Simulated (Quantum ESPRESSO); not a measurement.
# How the atoms sit in SrPtAs

SrPtAs, hexagonal, space group P6₃/mmc (No. 194), a = 4.244 Å and c = 8.895 Å. This is the relaxed structure, by PBEsol in Quantum ESPRESSO.

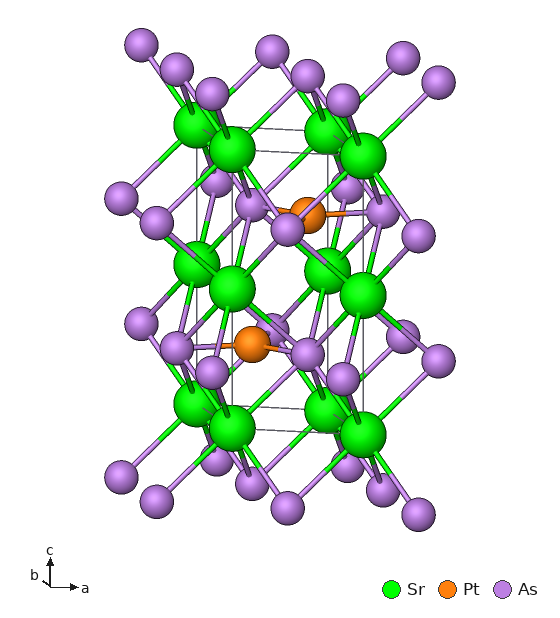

Thin lines mark the conventional cell. Atoms beyond the cell are drawn where they complete the neighbours of those inside.

**How many As atoms surround each Sr, and how far away?** Six As, 3.31 Å away.

**By how many As atoms is Pt surrounded, and in which shape?** Three As, in a flat triangle, 2.45 Å away.

Cost of the run (Quantum ESPRESSO's pw.x, cell relaxation, PBEsol, SrAsPt, 6 atoms, k-mesh 9×9×4, cutoff 612.3 eV): 4.5 min of wall time on 4 MPI ranks of Intel Xeon Platinum 8488C (Sapphire Rapids), shared host.

[This study's Quantum ESPRESSO runs used version 7.5.]
